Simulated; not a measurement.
## C₆H₅CuF₃N: single-point calculation

System: C₆H₅CuF₃N (Cu(py)(CF3)).
Method: RHF/6-31G.

The geometry comes from this level: PBE-D4/def2-SVP.

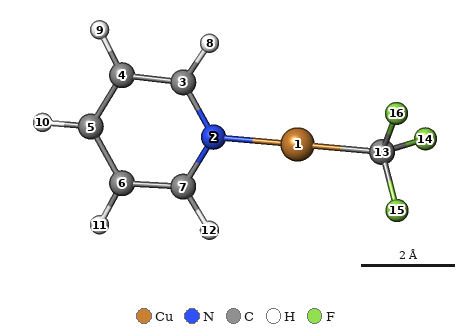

*The input geometry (ball-and-stick view, seen at a tilt; atoms are numbered from 1 in the order of the input). Sticks mark near contacts.*

Bond lengths as drawn: Cu–N 1.92 Å, C–C 1.40 Å, C–Cu 1.93 Å, C–F 1.38 Å, C–H 1.10 Å and C–N 1.36 Å.

**The input**
```yaml
crystal:
  periodic: [false, false, false]
  atoms:
    - {symbol: Cu, position_ang: [0.016109, 0.014599, -1.837169]}
    - {symbol: N, position_ang: [-0.004075, 0.000144, 0.083074]}
    - {symbol: C, position_ang: [-0.557129, 1.023543, 0.778494]}
    - {symbol: C, position_ang: [-0.589408, 1.049088, 2.176113]}
    - {symbol: C, position_ang: [-0.030313, -0.021824, 2.889218]}
    - {symbol: C, position_ang: [0.542236, -1.081497, 2.170035]}
    - {symbol: C, position_ang: [0.536027, -1.034092, 0.772634]}
    - {symbol: H, position_ang: [-0.985049, 1.843612, 0.181505]}
    - {symbol: H, position_ang: [-1.050018, 1.902935, 2.693538]}
    - {symbol: H, position_ang: [-0.040396, -0.030312, 3.989572]}
    - {symbol: H, position_ang: [0.992991, -1.943543, 2.682518]}
    - {symbol: H, position_ang: [0.974192, -1.845338, 0.171028]}
    - {symbol: C, position_ang: [0.041949, 0.027878, -3.770874]}
    - {symbol: F, position_ang: [-1.079286, -0.527716, -4.347872]}
    - {symbol: F, position_ang: [1.100715, -0.667834, -4.314878]}
    - {symbol: F, position_ang: [0.131475, 1.290357, -4.316937]}
basis:
  gaussian: {orbitals: 6-31G}
hamiltonian: {xc: hf}
scf: {omitted_lower_state_checks: [starts]}
output: {orbitals: {seedname: orbitals}}
```

Machine: 2 CPU threads, shared host.

Command:
```bash
dft run in.yaml --threads 2 --pin off --events-out ev --progress --plain --max-ram 22528MiB --backend cpu
```

**Output**
```
Functional definition: HF
  name "HF"
  cite "Fock, Z. Phys. 61, 126 (1930) doi:10.1007/BF01340294"
  parent pbe
  exchange = exact_x
  correlation = 0
these checks for a lower state are left out or cut short: starts
1562 factors; integrals over basis functions are off by at most 2.2e-4 eV
mean field evaluation 1: about -60437.0737 eV, gradient 6.8e1 eV
mean field evaluation 2: about -60437.0942 eV, gradient 6.8e1 eV
mean field evaluation 4: about -60445.5856 eV, gradient 1.0e1 eV
mean field evaluation 8: about -60445.8843 eV, gradient 3.4e-1 eV
mean field -60445.88389823 eV, -2221.3452615682 hartree, gradient 2.7e-5 eV, S^2 0.000000; 0 other end points of the search recorded, 0 dependent functions left out
reference -60445.88389823 eV, -2221.3452615682 hartree; 52, 52 occupied and 77, 77 virtual orbitals, 1562 factors
Total energy: -60445.88389823 eV, -2221.3452615682 hartree
Checks for a lower state left out: starts
```

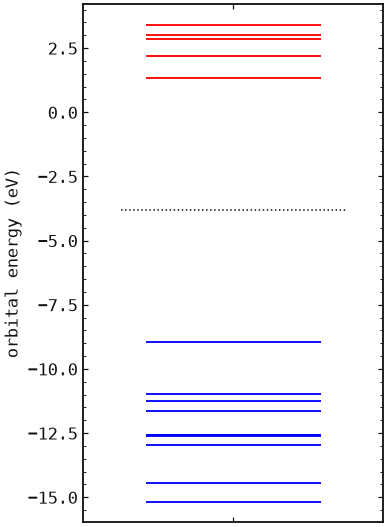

*Orbital energies near the frontier; the dotted line parts filled from empty levels, and levels within 0.02 eV of each other stand side by side.*

Highest filled −8.96 eV, lowest empty 1.34 eV, 10.30 eV apart.

**Summary**

| quantity | value |
| --- | --- |
| outcome | converged |
| total energy | −60445.8839 eV |
| SCF solution under orbital rotations | stable |
| HOMO | −8.96 eV |
| LUMO | 1.34 eV |
| wall time | 2.5 s (CPU time 4.8 s) |
| peak memory | 0.67 GiB |

Hardware: 2 threads of AMD EPYC 7R13. The machine was shared with other jobs. The program was a development build.
